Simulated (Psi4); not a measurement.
# LiCl (SMILES [Li][Cl]), step by step

We compute a geometry optimisation (r2SCAN-3c/def2-mTZVPP), then vibrational wavenumbers, then a single-point energy (CCSD(T)/cc-pVTZ) of LiCl. 

The results are computed with Psi4 1.11.

**Measured values to compare with.**

Huber and Herzberg, Constants of Diatomic Molecules quotes, for the gas: bond length 2.02067 Å.

The runs below are set against these values where they give the same quantity.

### 1 The structure to begin with

The species is LiCl (2 atoms), meant as a singlet with charge 0. As SMILES, `[Li][Cl]`. The coordinates come from a PBE0-D4/def2-TZVP relaxation. The run starts from this shape.

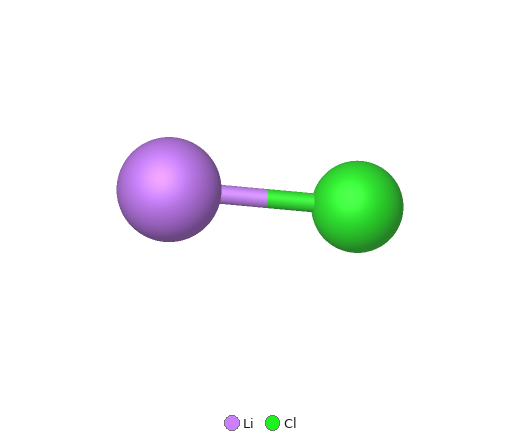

The structure, seen from a chosen angle (lithium purple, chlorine green).

### 2 A structure relaxation at r2SCAN-3c/def2-mTZVPP (density fitting) (run 1)

Contents of input.inp:

```
memory 1600 MB

molecule geom {
  0 1
  Li
  Cl 1 r2

  r2 = 2.013796
  symmetry c1
}

set {
  geom_maxiter 60
}

e, wfn = optimize('r2scan-3c', return_wfn=True)
```

Launch:

```console
$ psi4 -i input.inp -o input.out -n 1
```

input.out:

```text
[...]
  Running in c1 symmetry.
[...]
  Nuclear repulsion =   13.401574809052159
[...]
  Multiplicity = 1
[...]
  Nalpha       = 10
  Nbeta        = 10
[...]
    Number of basis functions: 38
[...]
   @DF-RKS iter   1:  -467.69031863812216   -1.93318e-01   1.03179e-02 ADIIS/DIIS
[...]
   @DF-RKS iter   6:  -467.77032048416038   -3.18323e-12   4.68779e-09 DIIS
[...]
  @DF-RKS Final Energy:  -467.77032048416038
   => Energetics <=
    Nuclear Repulsion Energy =             13.2609708125041852
    One-Electron Energy =                -673.5175368964577274
    Two-Electron Energy =                 222.6461716227796899
    DFT Exchange-Correlation Energy =     -30.1602167129953358
    Empirical Dispersion Energy =           0.0002906900088736
    VV10 Nonlocal Energy =                  0.0000000000000000
    Total Energy =                       -467.7703204841603792
[...]
 Multipole Moments:
 ------------------------------------------------------------------------------------
     Multipole            Electronic (a.u.)      Nuclear  (a.u.)        Total (a.u.)
 ------------------------------------------------------------------------------------
 L = 1.  Multiply by 2.5417464519 to convert [e a0] to [Debye]
 Dipole X            :          0.0000000            0.0000000            0.0000000
 Dipole Y            :          0.0000000            0.0000000            0.0000000
 Dipole Z            :         -4.1070919            1.3159002           -2.7911917
 Magnitude           :                                                    2.7911917
[...]
  -Total Gradient:
     Atom            X                  Y                   Z
    ------   -----------------  -----------------  -----------------
       1        0.000000000000    -0.000000000000    -0.000089058623
       2        0.000000000000    -0.000000000000    -0.000192092119
[...]
```

Standard output:

```text
Optimizer: Optimization complete!
```

Run time: 6 s. Hardware: 1 thread of Intel Xeon 6975P-C (Granite Rapids), shared host; peak memory 0.33 GiB.

The path in brief:

```
step  energy from the first frame kept (eV)  largest force (eV/Å)
   0                                 0.0000                0.1978
   1                                -0.0016                0.0757
   2                                -0.0018                0.0099
```

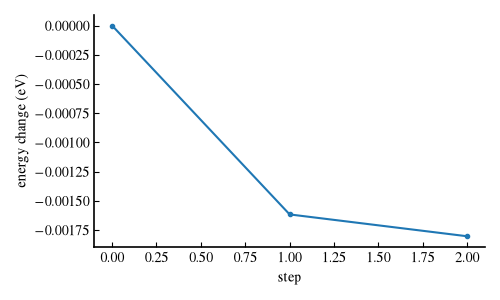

Energy along the run.

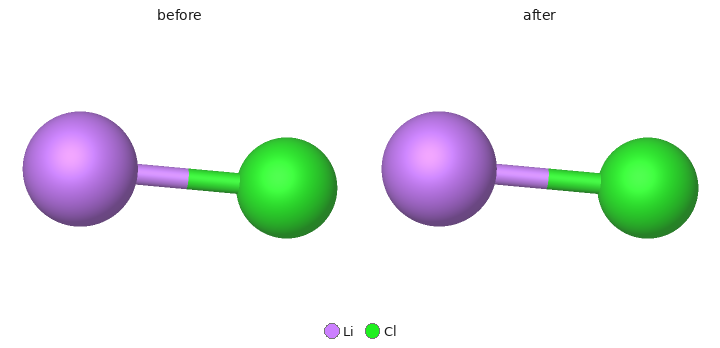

Before and after, at one scale.

After the run. Bond lengths: Li1–Cl2 2.035 Å.

### 3 The harmonic vibrations at r2SCAN-3c/def2-mTZVPP (density fitting) (run 2)

Contents of calc.inp:

```
memory 1600 mb

molecule m {
  0 1
  Li     0.872197    -0.311516     0.438409
  Cl    -0.860097     0.307195    -0.432327
}

set t 298.15
set rotational_symmetry_number 1

e_tot = frequencies("r2scan-3c")
print_variables()
```

Launch:

```console
$ psi4 -i calc.inp -o calc.out -n 1
```

calc.out:

```text
[...]
  Running in c2v symmetry.
[...]
  Nuclear repulsion =   13.260971209538871
[...]
  Multiplicity = 1
[...]
  Nalpha       = 10
  Nbeta        = 10
[...]
    Number of basis functions: 38
[...]
   @DF-RKS iter   1:  -467.69023950731480   -1.96525e-01   1.69787e-02 DIIS/ADIIS
[...]
  Running in cs symmetry.
[...]
   @DF-RKS iter   9:  -467.77032048436655   -1.70530e-13   9.41760e-10 DIIS
[...]
  @DF-RKS Final Energy:  -467.77032048436655
   => Energetics <=
    Nuclear Repulsion Energy =             13.2609692916781885
    One-Electron Energy =                -673.5175346789065998
    Two-Electron Energy =                 222.6461709466310310
    DFT Exchange-Correlation Energy =     -30.1602167334784532
    Empirical Dispersion Energy =           0.0002906897092721
    VV10 Nonlocal Energy =                  0.0000000000000000
    Total Energy =                       -467.7703204843665503
[...]
  -Total Gradient:
     Atom            X                  Y                   Z
    ------   -----------------  -----------------  -----------------
       1        0.000000000000    -0.000000047919     0.000089099042
       2        0.000000000000    -0.000000103290     0.000192052823
[...]
  ==> Harmonic Vibrational Analysis <==
[...]
  Freq [cm^-1]                 636.5087
[...]
  IR activ [km/mol]            130.0224
[...]
  Total E_0, Enthalpy at 0 [K]                                                         -467.76887041 [Eh]
[...]
  Total H, Enthalpy at  298.15 [K]                                                     -467.76542482 [Eh]
[...]
  Total G, Gibbs energy at  298.15 [K]                                                 -467.78957451 [Eh]
[...]
```

It took 9 s on 1 thread of Intel Xeon 6975P-C (Granite Rapids), shared host; peak memory 0.33 GiB.

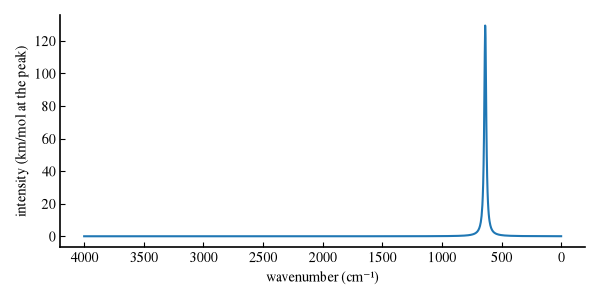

Harmonic infrared spectrum, unscaled, lines broadened by 10 cm⁻¹.

### 4 A single-point energy at CCSD(T)/cc-pVTZ (run 3)

Contents of clli.xyz:

```xyz
2
ClLi
Li     0.872197    -0.311516     0.438409
Cl    -0.860097     0.307195    -0.432327
```

Contents of calc.py:

```python
import psi4

psi4.set_memory(1600000000)
psi4.set_num_threads(1)
psi4.set_output_file('psi4.out', False)

with open('clli.xyz') as f:
    atoms = ''.join(f.readlines()[2:])
molecule = psi4.geometry('0 1\n' + atoms + '')

options = {'scf_type': 'pk', 'freeze_core': 'true'}
psi4.set_options(options)

e, wfn = psi4.energy('ccsd(t)/cc-pVTZ', return_wfn=True)
print('E =', round(e, 9))
```

Launch:

```console
$ python calc.py
```

psi4.out:

```text
[...]
  Running in c2v symmetry.
[...]
  Nuclear repulsion =   13.260971209538871
[...]
  Multiplicity = 1
[...]
  Nalpha       = 10
  Nbeta        = 10
[...]
    Number of basis functions: 64
[...]
   @RHF iter   1:  -467.00528612655938   -4.67775e-01   7.77320e-03 ADIIS/DIIS
[...]
   @RHF iter  10:  -467.05116911455002   -9.09495e-13   2.11163e-09 DIIS
[...]
  @RHF Final Energy:  -467.05116911455002
   => Energetics <=
    Nuclear Repulsion Energy =             13.2609712095388712
    One-Electron Energy =                -673.5254423587855399
    Two-Electron Energy =                 193.2133020346966532
    Total Energy =                       -467.0511691145500208
[...]
 Multipole Moments:
 ------------------------------------------------------------------------------------
     Multipole            Electronic (a.u.)      Nuclear  (a.u.)        Total (a.u.)
 ------------------------------------------------------------------------------------
 L = 1.  Multiply by 2.5417464519 to convert [e a0] to [Debye]
 Dipole X            :          0.0000000            0.0000000            0.0000000
 Dipole Y            :          0.0000000            0.0000000            0.0000000
 Dipole Z            :          4.1714905           -1.3159001            2.8555904
 Magnitude           :                                                    2.8555904
[...]
      * MP2 total energy                      = -467.252623075998031
[...]
      * CCSD total energy                     = -467.268689196831360
[...]
      * CCSD(T) total energy                  = -467.276921352486795
```

Standard output:

```text
E = -467.276921352
```

It took 3.3 s on 1 thread of Intel Xeon 6975P-C (Granite Rapids), shared host; peak memory 0.45 GiB.

### 5 Results

| quantity | value |
| --- | --- |
| run 1, r2SCAN-3c/def2-mTZVPP: total energy at the end | -467.77032 Eh |
| run 1, r2SCAN-3c/def2-mTZVPP: dipole moment | 7.09 D |
| run 1, r2SCAN-3c/def2-mTZVPP: HOMO energy | -5.98 eV |
| run 1, r2SCAN-3c/def2-mTZVPP: LUMO energy | -1.06 eV |
| run 1, r2SCAN-3c/def2-mTZVPP: HOMO–LUMO gap | 4.92 eV |
| run 1, r2SCAN-3c/def2-mTZVPP: bond length | 2.035 Å |
| run 2, r2SCAN-3c/def2-mTZVPP: harmonic wavenumber | 637 cm⁻¹ |
| run 2, r2SCAN-3c/def2-mTZVPP: zero-point energy | 3.8 kJ/mol |
| run 2, r2SCAN-3c/def2-mTZVPP: ideal-gas entropy at 298.15 K (symmetry number 1 as used) | 50.8 cal/(mol K) |
| run 3, CCSD(T)/cc-pVTZ: total energy | -467.27692 Eh |
| run 3, CCSD(T)/cc-pVTZ: HOMO energy (Hartree–Fock orbitals) | -10.28 eV |
| run 3, CCSD(T)/cc-pVTZ: LUMO energy (Hartree–Fock orbitals) | -0.28 eV |
| run 3, CCSD(T)/cc-pVTZ: HOMO–LUMO gap (Hartree–Fock orbitals) | 10.00 eV |
| run 3, CCSD(T)/cc-pVTZ: correlation energy (6 core orbitals frozen) | -225.8 mEh |
| run 3, CCSD(T)/cc-pVTZ: (T) correction | -8.23 mEh |
| run 3, CCSD(T)/cc-pVTZ: T1 diagnostic | 0.006 |

**Reading.** The optimisation (run 1, r2SCAN-3c/def2-mTZVPP) took 3 steps and changed the energy by -0.002 eV. At r2SCAN-3c/def2-mTZVPP: Experiment gives 2.021 Å for the bond length (Huber and Herzberg, Constants of Diatomic Molecules), so the computed value is 0.014 Å (0.7 %) too high. The one mode (run 2, r2SCAN-3c/def2-mTZVPP) is real, so the shape is a minimum at this level. The triples (run 3, CCSD(T)/cc-pVTZ) make up 3.6 % of the correlation energy.
